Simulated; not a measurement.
## CH$_{3}$ClFSi (charge +1): single-point calculation

CH$_{3}$ClFSi, charge +1, SMILES F[C+]([SiH3])Cl, computed with RKS r2SCAN-D4/def2-TZVPP.

The geometry is a minimum found at another level. The geometry comes from this level: PBE0-D4/def2-TZVP.

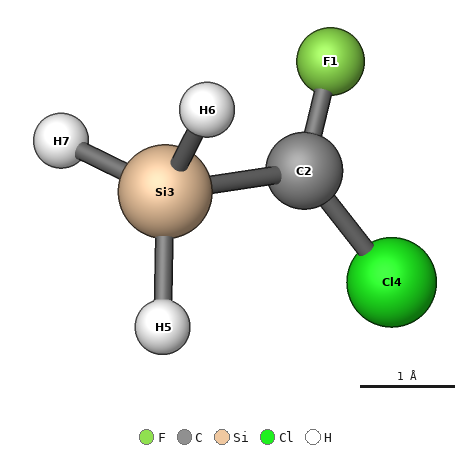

Fig. 1: The structure as given in the input (ball-and-stick view, seen at a tilt; atoms are numbered from 1 in the order of the input). Bond lengths as drawn: C–Cl 1.63 Å, C–F 1.27 Å, C–Si 1.96 Å and H–Si 1.47 to 1.48 Å.

**The input**
```yaml
crystal:
  periodic: [false, false, false]
  atoms:
    - {symbol: F, position_ang: [-0.345356, -1.650990, 1.042318]}
    - {symbol: C, position_ang: [-0.527396, -0.875763, 0.057832]}
    - {symbol: Si, position_ang: [0.495253, 0.793699, -0.021577]}
    - {symbol: Cl, position_ang: [-1.614873, -1.386995, -1.042954]}
    - {symbol: H, position_ang: [0.024522, 1.446501, -1.252863]}
    - {symbol: H, position_ang: [0.095090, 1.416451, 1.257672]}
    - {symbol: H, position_ang: [1.872771, 0.257097, -0.040427]}
basis:
  gaussian: {orbitals: def2-TZVPP}
total_charge: 1
hamiltonian: {xc: r2scan, dispersion: d4}
```

Command:
```bash
dft run in.yaml --threads 2 --pin off --events-out ev --progress --plain --max-ram 4352MiB
```

**The program's output**
```
Functional definition: r2SCAN
  name "r2SCAN"
  cite "Furness, Kaplan, Ning, Perdew & Sun, J. Phys. Chem. Lett. 11, 8208 (2020) doi:10.1021/acs.jpclett.0c02405"
  cite "Furness, Kaplan, Ning, Perdew & Sun, J. Phys. Chem. Lett. 11, 9248 (2020) doi:10.1021/acs.jpclett.0c03077"
  parent r2scan
  parameter k0 = 0.174
  parameter k1 = 0.065
  parameter a1 = 4.9479
  exchange = r2scan_x(k0 = k0, k1 = k1, a1 = a1)
  correlation = r2scan_c
1095 factors; their error is unknown
mean field evaluation 1: about -24184.1181 eV, gradient 6.6e1 eV
mean field evaluation 2: about -24153.5361 eV, gradient 1.4e2 eV
mean field evaluation 4: about -24191.4054 eV, gradient 2.1e1 eV
mean field evaluation 8: about -24192.2691 eV, gradient 2.2e-1 eV
mean field evaluation 16: about -24192.2394 eV, gradient 1.7e-4 eV
mean field -24192.23935364 eV, -889.0483981574 hartree, gradient 4.1e-5 eV, S^2 0.000000; 0 other end points of the search recorded, 0 dependent functions left out
reference -24192.23936459 eV, -889.0483985599 hartree; 24, 24 occupied and 164, 164 virtual orbitals, 1095 factors
Total energy: -24192.26739082 eV, -889.0494285049 hartree
```

**Key numbers**

| quantity | value |
| --- | --- |
| outcome | converged |
| total energy | −24192.2674 eV |
| mean-field energy | −24192.2394 eV |
| dispersion energy | −0.0280 eV |
| SCF solution under orbital rotations | stable |
| hardware | 2 threads of Arm Neoverse V1, 95 GiB of memory available, shared host |
| wall time | 5.5 s (CPU time 10 s) |
| peak memory | 0.22 GiB |
